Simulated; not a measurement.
# Band structure of CdTe by LDA and r²SCAN

CdTe (space group P6₃mc, No. 186), a = 4.524 Å and c = 7.427 Å. The same cell and path were run with LDA and r²SCAN. Each set has its zero at its own valence-band top.

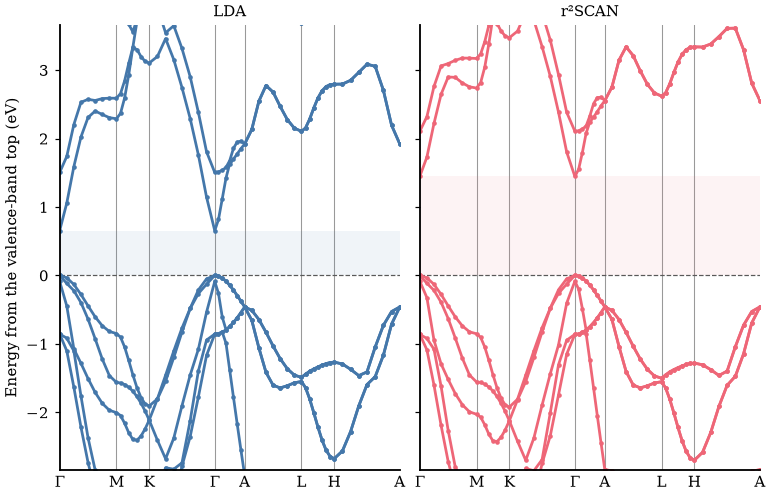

| functional | gap on the path (eV) | smallest vertical gap (eV) | valence top | conduction bottom |
| --- | --- | --- | --- | --- |
| LDA | 0.65 | 0.65 | Γ | Γ |
| r²SCAN | 1.45 | 1.45 | Γ | Γ |

r²SCAN gives the widest gap on this path, 1.45 eV, and LDA the narrowest, 0.65 eV: 0.80 eV apart. Both band edges stay at the same points. The run leaves out spin–orbit coupling, which for Te splits and shifts bands noticeably.

Values given without a source come from calculations.

Run times and hardware (CdTe, 4 atoms, k-mesh 9×9×6), all on 2 threads of Arm Neoverse N1, shared host:

| run | level | cutoff | dense mesh | wall time |
| --- | --- | --- | --- | --- |
| cell relaxation | LDA | 420 eV | – | 78 s |
| SCF, dense-mesh levels and bands, from a saved state | LDA | 420 eV | 18×18×8 | 2.1 min |
| SCF | r2SCAN | 500 eV | – | 57 s |
| SCF, dense-mesh levels and bands, from a saved state | r2SCAN | 500 eV | 18×18×8 | 3.5 min |
